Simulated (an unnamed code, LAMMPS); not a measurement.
# Which site? S in place of O in a frame of Al2O3 from 2000 K with crystalline order left by the classical run (150 atoms): runs compared

Aim: make S in place of O at several sites of a frame of Al2O3 from 2000 K with crystalline order left by the classical run (150 atoms), relax each, and compare their energies.

Computed with the unnamed code: Kohn-Sham DFT, PBE, PAW (set soft_2), plane waves.

**1. The cell as built**

The cell holds 150 atoms: 60 Al and 90 O. Its edges and angles: a = 11.325 Å, b = 11.325 Å, c = 11.325 Å, α = 90.0°, β = 90.0°, γ = 90.0°. It derives from Al2O3. 150 atoms (60 Al, 90 O) placed at random at 3 g/cm³, melted at 5000 K for 10 ps at fixed volume with the Morse and Coulomb pair potential with partial charges (Pedone, Malavasi, Menziani, Cormack and Segre, J. Phys. Chem. B 110, 11780 (2006)). Snapshot at the end of a hold of 10 ps at 2000 K and zero pressure.

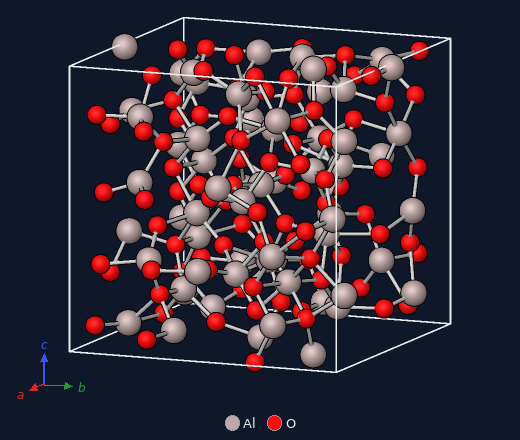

The cell as built. Bonds to atoms that aren't drawn are left out. Some periodic images of atoms are drawn too.

What the set-up can't give: The network of bonds at the start is that of the classical potential that made the cell, and needn't be the one that DFT or experiment would give. Sampling is at Γ alone, for a cell whose shortest periodic width is 11 Å.

**2. The reference run**

The reference is a single point at the end of the relaxation.

Every defect cell starts from the geometry of this run and is relaxed in the fixed cell.

Its input, with most atom lines left out:

```yaml
crystal:
  lattice:
    - [11.32468, 0.0, 0.0]
    - [0.0, 11.32468, 0.0]
    - [0.0, 0.0, 11.32468]
  atoms:
    - { symbol: Al, position: [0.30169, 0.9391, 0.70017] }
    - { symbol: Al, position: [0.28473, 0.01069, 0.16205] }
    - { symbol: Al, position: [0.30508, 0.65648, 0.38824] }
    - { symbol: Al, position: [0.81982, 0.94181, 0.74464] }
    - { symbol: Al, position: [0.81398, 0.94678, 0.23775] }
    - { symbol: Al, position: [0.23238, 0.43938, 0.16145] }
    - { symbol: Al, position: [0.58626, 0.28786, 0.68464] }
    [... atom lines 8 to 150 left out ...]
kpoints:
  mp_grid: { grid: [1, 1, 1] }
hamiltonian:
  xc: pbe
scf:
  occupations: { method: fermi_dirac, width: 0.172 }
output:
  forces: true
  stress: true
  populations: true
  dos:
    method: { smearing: { sigma: 0.15 } }
    de: 0.1
    projected: { site_lists: { Al: [Al], O: [O] } }
  eigenvalues: true
  write_density: true
  write_potential: true
  volumetric_format: npy
  elf: true
```

| Item | Value |
| --- | --- |
| free energy per atom | -556.8308 eV/atom |
| r.m.s. force component | 0.003 eV/Å |
| pressure | 2.388 GPa |

Filled and empty levels are parted by 3.56 eV (at Γ alone); a semilocal functional tends to put such gaps too low. In a disordered cell it changes from sample to sample, and tail or defect levels can set it.

**3. The runs**

Each row is one run, on 4 threads of Arm Neoverse V1, shared host. The free energy is the program's total, comparable only between runs with the same functional, potentials and atoms.

```tsv
run	atoms	outcome	ionic steps, all passes	free energy (eV)	time	host memory (GiB)
Single point at the start	150	converged	-	-83470.128	20 s	2.2
Relaxation	150	converged	17	-83524.619	4.9 min	2.2
Single point at the relaxed geometry	150	converged	-	-83524.619	42 s	2.2
S on a site of O, site O107	150	converged	13	-83856.855	11 min	3.8
S on a site of O, site O76	150	converged	8	-83857.514	7.1 min	3.8
S on a site of O, site O86	150	converged	9	-83857.089	8.5 min	3.8
S on a site of O, site O71	150	converged	8	-83856.641	7.6 min	3.8
S on a site of O, site O142	150	converged	13	-83857.872	13 min	3.8
```

In some runs the program notes that starting moments were not kept.

Local excerpt of 10 atoms (numbers count through the whole input) about site O142, the cheapest one, after relaxation; x, y, z are measured from there.

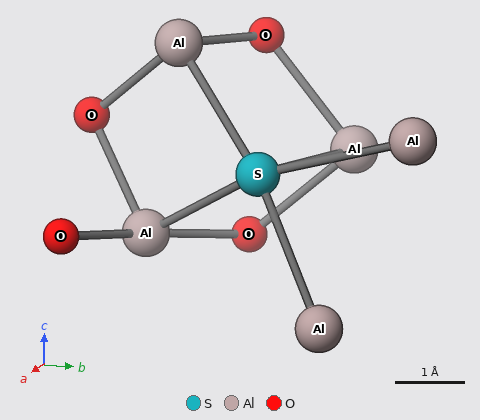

The atoms of the table, within 2.9 Å (arrows a, b, c point along x, y, z); some may hide others.

```tsv
atom	x	y	z	distance (Å)	bonds
S142	0.34	0.30	0.00	0.45	5
Al17	-0.19	-1.61	-1.16	2.00	5
Al12	-0.38	-1.17	1.68	2.09	6
Al4	-1.96	0.98	-0.10	2.19	6
O130	-1.82	-0.59	-1.47	2.41	4
O62	-2.08	-0.42	1.47	2.58	3
Al35	0.11	2.62	0.63	2.70	5
O114	-0.68	-2.62	0.42	2.74	4
Al33	1.10	1.52	-2.04	2.77	5
O116	1.51	-2.32	-0.87	2.90	3
```

The column of bonds counts only the pairs O-Al within 2.23 Å, Al-S within 2.88 Å; other neighbours, such as metal atoms beside each other in a compound, aren't counted, and periodic images can show an atom twice.

**4. The sites compared**

All these cells hold the same atoms, so their energies can be compared with no chemical potential.

```tsv
site	neighbours	mean distance (Å)	atoms within 6 Å	energy over the best site (eV)	before relaxation (eV)	gain on relaxing (eV)
O142	Al4	1.94	95	0.00	2.55	6.13
O76	Al4	2.01	90	0.36	0.00	3.23
O86	Al3	1.85	96	0.78	2.15	4.96
O107	Al2	1.69	90	1.02	3.90	6.47
O71	Al3	1.84	91	1.23	2.99	5.35
```

Neighbours are those of the relaxed host within 2.27 Å (O-Al); other pairs aren't counted.

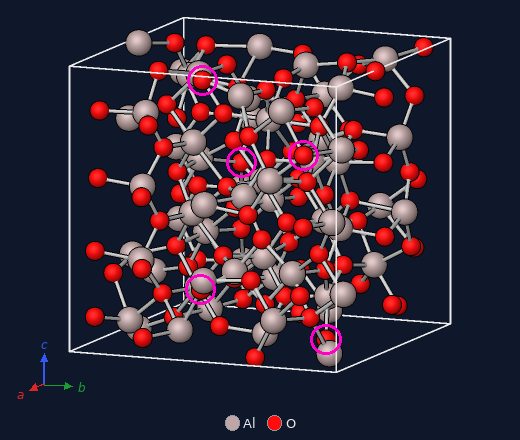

The relaxed cell with the tried sites ringed. Bonds to atoms that aren't drawn are left out. Some periodic images of atoms are drawn too.

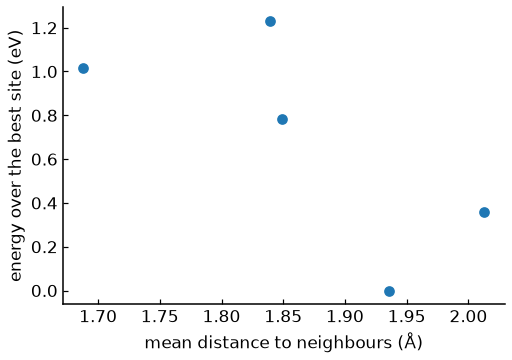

Site energy against the site's surroundings.

**5. Findings**

The cheapest site is O142 (4 neighbours, Al4); the dearest, O71 (3 neighbours, Al3), costs 1.2 eV more. By coordination the energies over the best site are 1.02 eV with 2 neighbours, 0.78 to 1.23 eV with 3 neighbours and 0.00 to 0.36 eV with 4 neighbours. Relaxation changes the order: the best site before relaxing was O76.

Caveats: Defects are neutral and interact with their images. The reference ran with fermi-dirac smearing of 0.172 eV, but 5 of the 5 defect cells with fermi-dirac smearing of 0.025 eV, spin polarised. In a disordered cell the relaxation can also rearrange atoms far from the site. In the spin-polarised runs the search for a state of lower energy was switched off. Only 5 of the 90 O sites were tried; unless symmetry makes the others alike to these, a cheaper one may exist. The stress is far from hydrostatic: its diagonal is 5.4, 0.7, 1.1 GPa, compression counted positive. The pressure of 2.4 GPa says that the cell would expand at this level of theory.

The DFT runs together took 53 min of wall time.

[Logs are printed without paths, hosts, clocks, repeated set-up lines and the standing remarks that a program may print on its own settings, such as how far it seeks lower states.]

[Hosts, paths, dates, database ids (printed as entryN), source tags and the programs' standing remarks are cut or masked in the printed files.]
